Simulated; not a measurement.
**ScAl$_{3}$: geometry relaxation**

The run: geometry relaxation of ScAl$_{3}$ (4 atoms in the cell). Method and program: DFT PBE, scalar-relativistic, plane waves, PAW, no spin polarisation.

The structure derives from a Materials Project entry. It belongs to a series of runs on one base structure; here: cell and atoms relaxed tightly for response.

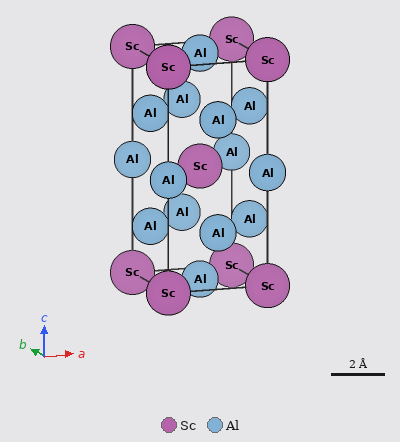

**Figure 1.** The structure as given in the input (spheres-only view of the cell 2 times as large as that of the calculation, set on its symmetry axes, seen slightly off an axis).

Results in brief:

```tsv
quantity	value
outcome	converged
space group (tolerance 0.01 Å)	I4/mmm (139)
electrons treated	20
free energy	−3749.8517 eV
Fermi energy	8.398 eV
gap on the k-point mesh	none (metallic)
pressure	0.00 GPa
final volume	71.44 Å³
largest force (length of the vector) at the end	under 0.001 eV/Å
final cell	a = 5.248 Å, b = 5.248 Å, c = 5.248 Å, α = 134.89°, β = 134.89°, γ = 65.69°
hardware	1 thread of Intel Xeon @ 2.50GHz (Skylake/Cascade Lake), 32 GiB of memory available, shared host
wall time	69 s
peak memory	0.61 GiB
```

Results for this metal are sensitive to the k-point mesh.

Input file:
```yaml
crystal:
  lattice:
    - [-2.0116331879, 2.0116331879, 4.4088862366]
    - [2.0116331879, -2.0116331879, 4.4088862366]
    - [2.0116331879, 2.0116331879, -4.4088862366]
  atoms:
    - { symbol: Sc, position: [0.0, 0.0, 0.0] }
    - { symbol: Al, position: [0.75, 0.25, 0.5] }
    - { symbol: Al, position: [0.25, 0.75, 0.5] }
    - { symbol: Al, position: [0.5, 0.5, 0.0] }
basis:
  ecutwfc: 420
kpoints:
  mp_grid: { grid: [14, 14, 14] }
hamiltonian:
  xc: pbe
scf:
  occupations: { method: fermi_dirac, width: 0.15 }
output:
  forces: true
  stress: true
  eigenvalues: true
relax:
  adjacent_minimum: "off"
  f_tol: 0.001
  max_steps: 60
  cell: { stress_tol: 0.01 }
```

Launched with:
```bash
dft run input.yaml --threads 1 --pin off --max-ram 3072MiB --backend cpu --events-out ev --progress --plain --runs-dir out
```

Output:
```
band count auto-derived: 15 (N_el = 20.0; filled up to band 10; 14 by the electrons, moments and atoms)
Engine: dft, x86_64-unknown-linux-gnu
Pseudopotentials: kind: paw
Pseudopotential: Sc, paw, valence charge 11, recommended cutoff 420 eV (normal), Sc.paw
Pseudopotential: Al, paw, valence charge 3, recommended cutoff 420 eV (normal), Al.paw
Functional definition: PBE
  parameter kappa = 0.804
  parameter beta = 0.06672455060314922
  exchange = pbe_x(kappa = kappa, mu = beta*pi^2/3)
  correlation = pbe_c(beta = beta)
Crystal: 4 atoms, lattice volume = 71.365 Å³
Basis set: ecut = 420 eV, 1371 PW (Γ), exchange–correlation on 72×72×72 points (8 copies of the dense FFT grid, shifted against one another)
Bands: 15, of which v1, the nominal top of the filled ones, is band 10 counted from 1 (9 counted from 0)
Symmetry: 16 space group operations
Space group: I4/mmm (ITA 139), of the structure as read, at distance tolerance 4.1e-5 Å
k-points: 244 of 2744
Non-local potential: Sc, projectors of the file, l = 0: 3, l = 1: 2, l = 2: 3, l = 3: 1
Non-local potential: Al, projectors of the file, l = 0: 2, l = 1: 2, l = 2: 1
PAW form: soft (Blöchl's): semilocal exchange-correlation on the pseudo side does not see the compensation charge
PAW one-centre angular grid: Sc, 590 points (default); XC on 64 Gauss nodes
PAW one-centre angular grid: Al, 110 points (default); XC on 64 Gauss nodes
Initial density: superposition of atomic densities (neutral atoms: chi_scale 0, normalization atom), corrected by the library's trained network
Initial wavefunctions: pseudopotential atomic-orbital guess
Functional: x = pbe(κ = 0.804, μ = 0.2195149727645171), c = pbe(β = 0.06672455060314922)
SCF iter   1: F=—  HF=-3749.854301 eV  |F-HF|=—  |Δ(HF+E_count)|=         —  Δρ=2.61e-3  dr2=9.44e-3  ethr=1.77e-3  ⟨swp⟩=5.4  Hψ=21183  notcnv=0
preconditioner: auto → Kerker (q_TF=auto, 2.207 Å⁻¹)  [metal: Δε(μ)=0.001 eV  Ē_g=5.657 eV  σ=0.150 eV  W_gap=0.00  n_scr=10 (ndim 8)  ℏωp=15.2 eV  f_vac=0.000  D(μ)=2.11/eV (n_scr^D=14)]
SCF iter   2: F=—  HF=-3749.852147 eV  |F-HF|=—  |Δ(HF+E_count)|=   2.15e-3  Δρ=1.23e-3  dr2=1.96e-3  ethr=4.72e-5  ⟨swp⟩=1.0  Hψ=5612  notcnv=0
SCF iter   3: F=—  HF=-3749.851735 eV  |F-HF|=—  |Δ(HF+E_count)|=   4.12e-4  Δρ=4.82e-4  dr2=3.11e-4  ethr=9.79e-6  ⟨swp⟩=1.9  Hψ=4640  notcnv=0
SCF iter   4: F=—  HF=-3749.851658 eV  |F-HF|=—  |Δ(HF+E_count)|=   7.72e-5  Δρ=7.09e-5  dr2=5.73e-6  ethr=1.55e-6  ⟨swp⟩=2.2  Hψ=4836  notcnv=0
SCF iter   5: F=—  HF=-3749.851675 eV  |F-HF|=—  |Δ(HF+E_count)|=   1.75e-5  Δρ=1.83e-5  dr2=2.51e-7  ethr=2.87e-8  ⟨swp⟩=2.1  Hψ=5177  notcnv=0
SCF iter   6: F=-3749.851675 eV  HF=-3749.851675 eV  |F-HF|=3.08e-9  |Δ(HF+E_count)|=   2.42e-8  Δρ=2.47e-6  dr2=6.12e-9  ethr=5.00e-10  ⟨swp⟩=5.0  Hψ=15597  notcnv=0
SCF 1 converged in 6 iterations: F = -3749.851675 eV  dr2 = 6.12e-9
  greatest PAW one-centre occupation: 0.998 electrons in one spin orbital (limit 2), on the Sc atom at site 0 (counted from 0), in its partial waves of l = 0
relax step   1: F+E_penalty+E_count = -3749.85167518 eV  Δ(F+E_penalty+E_count) = +0.000e0 eV  max|allowed force component| = 1.214e-17 eV/Å  Δτ_max = 0.0000 Å  P = +0.089 GPa  Ω = 71.365 Å³  (6 SCF iters, dr2 threshold 1.00e-7 eV, accepted)
Crystal: 4 atoms, lattice volume = 71.501 Å³
Basis set: ecut = 420 eV, 1387 PW (Γ), exchange–correlation on 72×72×72 points (8 copies of the dense FFT grid, shifted against one another)
Initial density: handed on by an earlier stage of this run
Initial wavefunctions: those handed on with the density
iter 1 solved again at ethr=6.13e-8 eV; its pass at ethr=3.10e-3 eV (dr2=1.23e-5 eV) is discarded
SCF iter   1: F=—  HF=-3749.851628 eV  |F-HF|=—  |Δ(HF+E_count)|=         —  Δρ=8.07e-5  dr2=1.31e-5  ethr=6.13e-8  ⟨swp⟩=2.0  Hψ=22215  notcnv=0
preconditioner: auto → Kerker (q_TF=auto, 2.206 Å⁻¹)  [metal: Δε(μ)=0.001 eV  Ē_g=5.625 eV  σ=0.150 eV  W_gap=0.00  n_scr=10 (ndim 8)  ℏωp=15.2 eV  f_vac=0.000  D(μ)=2.14/eV (n_scr^D=14)]
SCF iter   2: F=—  HF=-3749.851643 eV  |F-HF|=—  |Δ(HF+E_count)|=   1.52e-5  Δρ=3.62e-5  dr2=2.22e-6  ethr=6.13e-8  ⟨swp⟩=2.1  Hψ=4246  notcnv=0
SCF iter   3: F=—  HF=-3749.851642 eV  |F-HF|=—  |Δ(HF+E_count)|=   8.94e-7  Δρ=1.52e-5  dr2=4.09e-7  ethr=1.11e-8  ⟨swp⟩=2.1  Hψ=4930  notcnv=0
SCF iter   4: F=-3749.851642 eV  HF=-3749.851642 eV  |F-HF|=7.86e-9  |Δ(HF+E_count)|=   1.43e-7  Δρ=3.76e-6  dr2=1.22e-8  ethr=1.58e-10  ⟨swp⟩=2.7  Hψ=12388  notcnv=0
SCF 2 converged in 4 iterations: F = -3749.851642 eV  dr2 = 1.22e-8
relax step   2: F+E_penalty+E_count = -3749.85164205 eV  Δ(F+E_penalty+E_count) = +3.313e-5 eV  max|allowed force component| = 5.204e-18 eV/Å  Δτ_max = 0.0000 Å  P = -0.072 GPa  Ω = 71.501 Å³  energy of the carried Pulay correction = -4.519e-5 eV  (4 SCF iters, dr2 threshold 3.17e-8 eV, accepted)
Crystal: 4 atoms, lattice volume = 71.439 Å³
iter 1 solved again at ethr=1.15e-8 eV; its pass at ethr=3.10e-3 eV (dr2=2.31e-6 eV) is discarded
SCF iter   1: F=—  HF=-3749.851659 eV  |F-HF|=—  |Δ(HF+E_count)|=         —  Δρ=3.54e-5  dr2=2.47e-6  ethr=1.15e-8  ⟨swp⟩=2.0  Hψ=22202  notcnv=0
preconditioner: auto → Kerker (q_TF=auto, 2.207 Å⁻¹)  [metal: Δε(μ)=0.001 eV  Ē_g=5.627 eV  σ=0.150 eV  W_gap=0.00  n_scr=10 (ndim 8)  ℏωp=15.2 eV  f_vac=0.000  D(μ)=2.14/eV (n_scr^D=14)]
SCF iter   2: F=—  HF=-3749.851677 eV  |F-HF|=—  |Δ(HF+E_count)|=   1.76e-5  Δρ=1.45e-5  dr2=3.58e-7  ethr=1.15e-8  ⟨swp⟩=2.1  Hψ=4385  notcnv=0
SCF iter   3: F=—  HF=-3749.851677 eV  |F-HF|=—  |Δ(HF+E_count)|=   1.57e-7  Δρ=6.19e-6  dr2=6.60e-8  ethr=1.79e-9  ⟨swp⟩=2.0  Hψ=4829  notcnv=0
SCF iter   4: F=-3749.851677 eV  HF=-3749.851677 eV  |F-HF|=1.51e-9  |Δ(HF+E_count)|=   2.51e-8  Δρ=1.64e-6  dr2=2.31e-9  ethr=7.97e-11  ⟨swp⟩=4.0  Hψ=11071  notcnv=0
SCF 3 converged in 4 iterations: F = -3749.851677 eV  dr2 = 2.31e-9
relax step   3: F+E_penalty+E_count = -3749.85167661 eV  Δ(F+E_penalty+E_count) = -3.457e-5 eV  max|allowed force component| = 6.939e-18 eV/Å  Δτ_max = 0.0000 Å  P = +0.001 GPa  Ω = 71.439 Å³  energy of the carried Pulay correction = -2.492e-5 eV  (4 SCF iters, dr2 threshold 1.59e-8 eV, accepted)
Initial wavefunctions: pseudopotential atomic-orbital guess (no wavefunctions were taken with the density)
iter 1 solved again at ethr=1.90e-8 eV; its pass at ethr=3.10e-3 eV (dr2=3.80e-6 eV) is discarded
SCF iter   1: F=—  HF=-3749.851687 eV  |F-HF|=—  |Δ(HF+E_count)|=         —  Δρ=3.12e-6  dr2=2.89e-9  ethr=1.90e-8  ⟨swp⟩=2.8  Hψ=29972  notcnv=0
preconditioner: auto → Kerker (q_TF=auto, 2.207 Å⁻¹)  [metal: Δε(μ)=0.001 eV  Ē_g=5.628 eV  σ=0.150 eV  W_gap=0.00  n_scr=10 (ndim 8)  ℏωp=15.2 eV  f_vac=0.000  D(μ)=2.14/eV (n_scr^D=14)]
SCF iter   2: F=—  HF=-3749.851705 eV  |F-HF|=—  |Δ(HF+E_count)|=   1.84e-5  Δρ=1.60e-6  dr2=7.34e-10  ethr=1.44e-11  ⟨swp⟩=2.1  Hψ=6305  notcnv=0
SCF iter   3: F=—  HF=-3749.851705 eV  |F-HF|=—  |Δ(HF+E_count)|=   2.17e-9  Δρ=7.08e-7  dr2=2.26e-10  ethr=3.67e-12  ⟨swp⟩=1.0  Hψ=3660  notcnv=0
SCF iter   4: F=-3749.851705 eV  HF=-3749.851705 eV  |F-HF|=1.36e-11  |Δ(HF+E_count)|=  2.87e-10  Δρ=1.07e-7  dr2=1.58e-12  ethr=1.00e-12  ⟨swp⟩=3.1  Hψ=15322  notcnv=0
SCF 4 converged in 4 iterations: F = -3749.851705 eV  dr2 = 1.58e-12
relax step   4: F+E_penalty+E_count = -3749.85170510 eV  Δ(F+E_penalty+E_count) = -2.849e-5 eV  max|allowed force component| = 1.735e-18 eV/Å  Δτ_max = 0.0000 Å  P = +0.001 GPa  Ω = 71.439 Å³  stress off target by 2.32e-3 GPa  SCF on the basis re-selected at this cell (its energy is not comparable with the rows above)  (4 SCF iters)
```

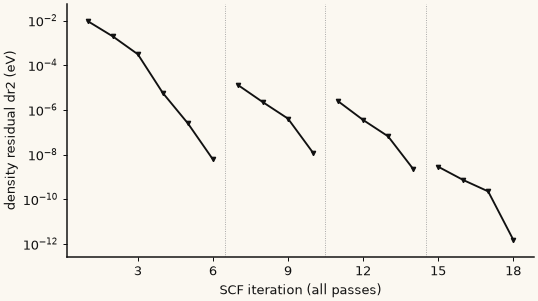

**Figure 2.** Convergence of the self-consistent field: density residual dr2 against the SCF iteration. The dotted lines part the SCF passes of the relaxation: geometry steps, rejected trials and re-solves on a re-selected basis. The passes take 6, 4, 4 and 4 iterations.

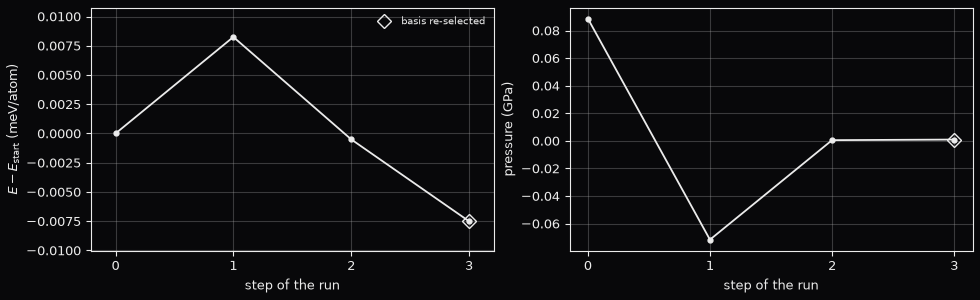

**Figure 3.** Progress of the relaxation, step by step (the first geometry is step 0 here and step 1 in the log). Over 2 geometry steps the energy falls by next to nothing (0.0 meV per atom). All forces vanish by symmetry, so only the cell relaxes. The pressure goes from 0.09 to 0.00 GPa. No atom moves by more than 0.005 Å relative to the cell. The volume changes by +0.1 %, with a = b 4.023 → 4.025 Å (+0.1 %), c stays at 8.818 Å. The space group stays I4/mmm (No. 139). A last SCF at the same geometry on a re-selected plane-wave basis shifts the energy by next to nothing (0.0 meV per atom). (Atoms are counted from 1 in the order of the input.)

```
basis re-selected at this cell: Δ(F+E_penalty+E_count) = -2.849e-5 eV, ΔP = +0.000 GPa vs the last step (what re-selecting the basis moved, of the pressure what is left beyond the Pulay correction that the steps carried, after the strain that the cell walked since its last selection, with what the two solves' SCF thresholds leave and, on support functions, any second-order correction that the steps lacked; it is no measure of the basis error at this ecutwfc). This SCF's stress stands 2.32e-3 GPa from its target on what of the cell is left free (relax.cell.stress_tol is 1.00e-2 GPa) and its largest allowed force component is 1.73e-18 eV/Å (relax.f_tol is 1.00e-3 eV/Å): within both
SCF converged after 4 iterations
Free energy (F): -3749.851705 eV
Harris-Foulkes:  -3749.851705 eV  (|F-HF|=1.36e-11)
Internal energy: -3749.694236 eV  (E = F + TS)
E sigma→0 (E₀):  -3749.772970 eV
Entropy (-TS):   -0.157470 eV (-39.367 meV/atom)
Fermi energy:    8.398283 eV
--- Per-component energies (eV) ---
  E_band       = -135.303338
  E_kinetic    = 330.411703
  E_local      = -1021.026127  (includes V_loc(G=0)·N_el)
  E_nonlocal   = 114.571242
  E_hartree    = 392.631620
  E_xc         = -223.997869
  E_vxc        = -216.681070  (∫ρ·V_xc dr)
  E_paw        = -2358.083081  (= ΣΔE_a)
  E_vpaw       = -127.842340  (= ΣTr[D̂ρ^β])
  E_aug_tail   = 0.000004  (compensation charges beyond the density's cutoff)
  E_ewald      = -984.201728
  E_smearing   = -0.157470  (= −TS)
  E_closure    = 0.000000  (closes the sum)
  Σ components = -3749.851705   (vs F -3749.851705, Δ=0.00e0)
--- Forces (eV/Å), atoms counted from 1 ---
  atom   1  Sc     0.00000000     0.00000000     0.00000000
  atom   2  Al     0.00000000     0.00000000     0.00000000
  atom   3  Al     0.00000000    -0.00000000     0.00000000
  atom   4  Al    -0.00000000     0.00000000    -0.00000000
  max |Σ_I F_I| component: 2.96e-30 eV/Å
--- Stress (GPa, compression-positive) ---
        0.000313      -0.000000       0.000000
       -0.000000       0.000313       0.000000
        0.000000      -0.000000       0.002316
  P = ⅓ Tr σ = 0.0010 GPa (0.010 kbar)
--- Band table (eV; the first three rows and the last of 244) ---
  k-point 0: bands = ["-40.4597", "-19.1498", "-19.1375", "-19.1375", "-1.0154", "5.8689", "6.1643", "7.3828", "7.3828", "7.5107", "9.8145", "9.9632", "9.9632", "10.1286", "10.6928"]
  k-point 1: bands = ["-40.4595", "-19.1496", "-19.1392", "-19.1389", "-0.9185", "5.9475", "6.0914", "6.9656", "7.3465", "7.3750", "9.1477", "10.1939", "10.3502", "10.6278", "10.7298"]
  k-point 2: bands = ["-40.4591", "-19.1489", "-19.1439", "-19.1429", "-0.6305", "5.8947", "6.1533", "6.2116", "6.9982", "7.3786", "8.1600", "10.6935", "10.8413", "10.8920", "11.3830"]
  k-point 243: bands = ["-40.4596", "-19.1551", "-19.1380", "-19.1380", "0.5141", "1.3903", "6.6216", "7.4060", "7.4060", "8.6202", "9.8882", "9.8882", "10.3094", "11.9572", "13.0689"]
--- Relaxed structure (3 steps of the walk, 3 accepted, 1 SCFs on fresh bases) ---
  F+E_penalty+E_count = -3749.85170510 eV   max|allowed force component| = 1.735e-18 eV/Å   (the final SCF, on the basis selected at the relaxed cell)
  cell:  # Å, volume = 71.4393 Å³
    - [-2.012703478004722, 2.012703478004722, 4.408770956913603]
    - [2.012703478004722, -2.012703478004722, 4.408770956913603]
    - [2.012703478004722, 2.012703478004722, -4.408770956913603]
  atoms:
    - { symbol: Sc, position: [-1.0822062876209986e-35, -8.010239244711906e-35, -9.433718291099493e-35] }
    - { symbol: Al, position: [0.7500000000000001, 0.24999999999999994, 0.5000000000000001] }
    - { symbol: Al, position: [0.24999999999999994, 0.7500000000000001, 0.5000000000000001] }
    - { symbol: Al, position: [0.5, 0.5, 3.7684034376620456e-35] }
```

Trajectory as extended XYZ (Å, eV, eV/Å), 4 frames, from step=1 to step=4:
```
4
Lattice="-2.0116 2.0116 4.4089 2.0116 -2.0116 4.4089 2.0116 2.0116 -4.4089" Properties=species:S:1:pos:R:3:forces:R:3 step=1 energy=-3749.85167 pressure_GPa=0.09
Sc    0.0000    0.0000    0.0000    0.0000   0.0000   0.0000
Al    0.0000    2.0116    2.2044    0.0000   0.0000   0.0000
Al    2.0116    0.0000    2.2044    0.0000   0.0000   0.0000
Al    0.0000    0.0000    4.4089    0.0000   0.0000   0.0000
4
Lattice="-2.0134 2.0134 4.4096 2.0134 -2.0134 4.4096 2.0134 2.0134 -4.4096" Properties=species:S:1:pos:R:3:forces:R:3 step=2 energy=-3749.85164 pressure_GPa=-0.07
Sc    0.0000    0.0000    0.0000    0.0000   0.0000   0.0000
Al    0.0000    2.0134    2.2048    0.0000   0.0000   0.0000
Al    2.0134    0.0000    2.2048    0.0000   0.0000   0.0000
Al    0.0000    0.0000    4.4096    0.0000   0.0000   0.0000
4
Lattice="-2.0127 2.0127 4.4088 2.0127 -2.0127 4.4088 2.0127 2.0127 -4.4088" Properties=species:S:1:pos:R:3:forces:R:3 step=3 energy=-3749.85168 pressure_GPa=0.00
Sc    0.0000    0.0000    0.0000    0.0000   0.0000   0.0000
Al    0.0000    2.0127    2.2044    0.0000   0.0000   0.0000
Al    2.0127    0.0000    2.2044    0.0000   0.0000   0.0000
Al    0.0000    0.0000    4.4088    0.0000   0.0000   0.0000
4
Lattice="-2.0127 2.0127 4.4088 2.0127 -2.0127 4.4088 2.0127 2.0127 -4.4088" Properties=species:S:1:pos:R:3:forces:R:3 step=4 energy=-3749.85171 pressure_GPa=0.00
Sc    0.0000    0.0000    0.0000    0.0000   0.0000   0.0000
Al    0.0000    2.0127    2.2044    0.0000   0.0000   0.0000
Al    2.0127    0.0000    2.2044    0.0000   0.0000   0.0000
Al    0.0000    0.0000    4.4088    0.0000   0.0000   0.0000
```

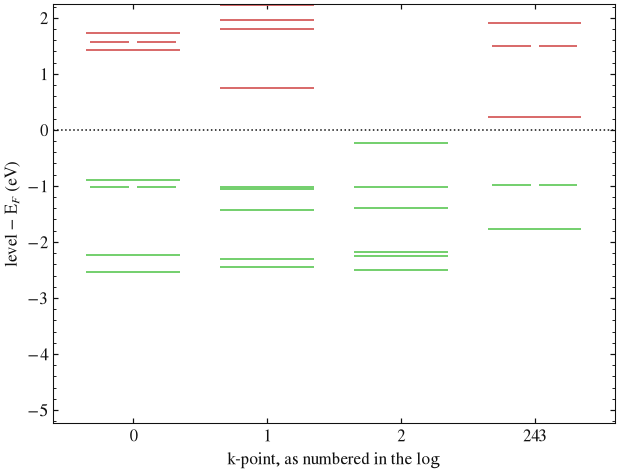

**Figure 4.** Kohn–Sham levels near the Fermi level (dotted) at the few k-points that the log prints; levels within 0.02 eV of each other stand side by side. The system is metallic on the full mesh.
